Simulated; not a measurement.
# KF: phonon dispersion

KF, cubic, space group Pm3̄m (No. 221), a = 3.083 Å. The phonons were computed with LDA from force constants that density-functional perturbation theory gave on 4 × 4 × 4 wavevectors, at the computed lattice constants. The density of states is smoothed a little.

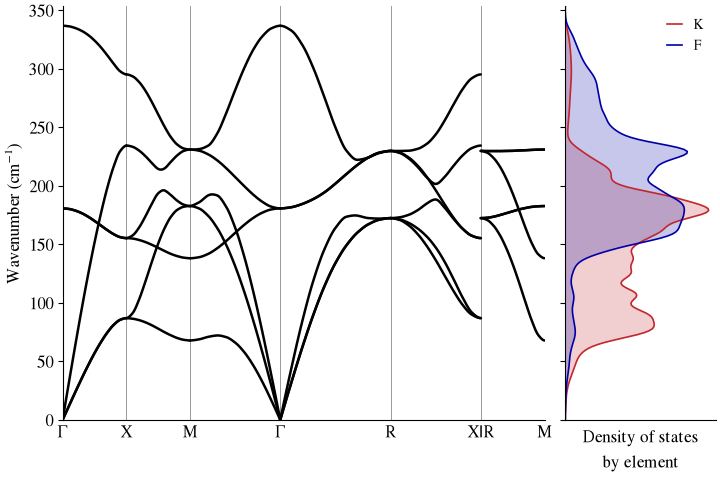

**What is the highest frequency on the path, in cm⁻¹ and in meV?** 337 cm⁻¹, which is 41.8 meV.

**How many atoms does the primitive cell hold, judging by the number of branches?** Two: there are 6 branches, three for each atom.

**Which of the acoustic branches coincide along a line from Γ?** Along Γ–X, for example, the two lowest branches coincide: they are the transverse acoustic pair, which reaches 87.0 cm⁻¹ at X.

**What do the slopes of the acoustic branches at Γ tell?** The slopes of the acoustic branches next to Γ give speeds of sound towards X of 2.2 km/s for the two transverse waves and 6.0 km/s for the longitudinal one.

In the lowest 30 % of the frequency range K has 87 % of the density of states, in the highest quarter F has 84 %. The LO–TO splitting is included. It puts the highest mode at Γ, approached from X, at 337 cm⁻¹; without it all modes there would lie at 181 cm⁻¹ or below.

KF normally takes another structure (Fm3̄m).

The run (DFPT phonons, LDA, KF, 2 atoms, k-mesh 8×8×8, cutoff 420 eV, q-mesh 4×4×4) took 32 s on 4 threads of Arm Neoverse V2, shared host.
